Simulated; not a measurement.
# CaF₂: density of states around the gap, and what it means for S

Fluorite (CaF₂), cubic, space group Fm3̄m (No. 225), a = 5.462 Å. The bands were computed in Quantum ESPRESSO with PBE and spin–orbit coupling on 14 × 14 × 14 k-points. Transport follows from them with one relaxation time τ for all states and with bands that stay as they are when carriers are added.

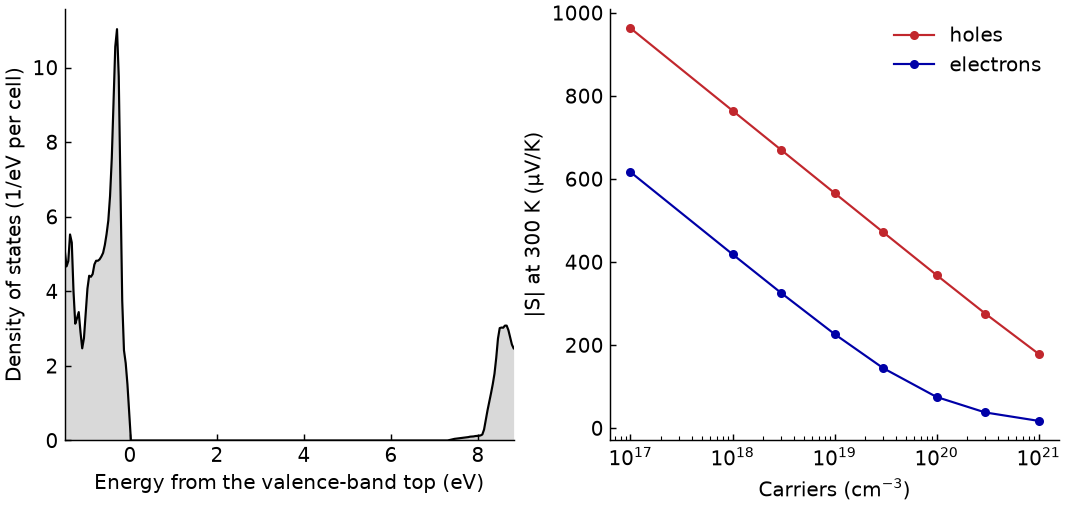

The computed gap is 7.33 eV; gaps from PBE are as a rule too small. Within 0.3 eV of the edges of the gap the cell has 1.3 states below and 0.013 above, both spins counted. Where an edge holds more states, the same number of carriers leaves the Fermi level further out of the band, so |S| is larger for holes: 369 against 75 µV/K for electrons at 10²⁰ cm⁻³. A crystal with so wide a gap can hardly be doped like this; the curves show what its bands alone would give.

Wall times in the study that this comes from, which may hold more runs than are used here (Quantum ESPRESSO's pw.x, CaF2, 3 atoms, cutoff 84 Ry), all on 8 MPI ranks of Intel Xeon 6975P-C (Granite Rapids), shared host:

| run | level | k-mesh | dense mesh | runs | wall time |
| --- | --- | --- | --- | --- | --- |
| SCF | PBE | 8×8×8 | – | 1 | 3.9 s |
| states at fixed density | PBE | 16×16×16 | 16×16×16 | 1 | 8.7 s |
| bands at fixed density | PBE | – | – | 7 | 1.3 to 9.4 s each |
| SCF | PBE | 6×6×6 | – | 4 | 2.6 to 4.3 s each |
| relaxation of atoms | PBE | 6×6×6 | – | 2 | 12 s each |
| SCF | PBE, spin-orbit | 8×8×8 | – | 1 | 13 s |
| states at fixed density | PBE, spin-orbit | 14×14×14 | 14×14×14 | 1 | 26 s |
| bands at fixed density | PBE, spin-orbit | – | – | 3 | 6.1 to 53 s each |

Each time is that of one step. Some steps read the files of earlier runs, which need not all be listed here.

[This study's Quantum ESPRESSO runs used version 7.5.]
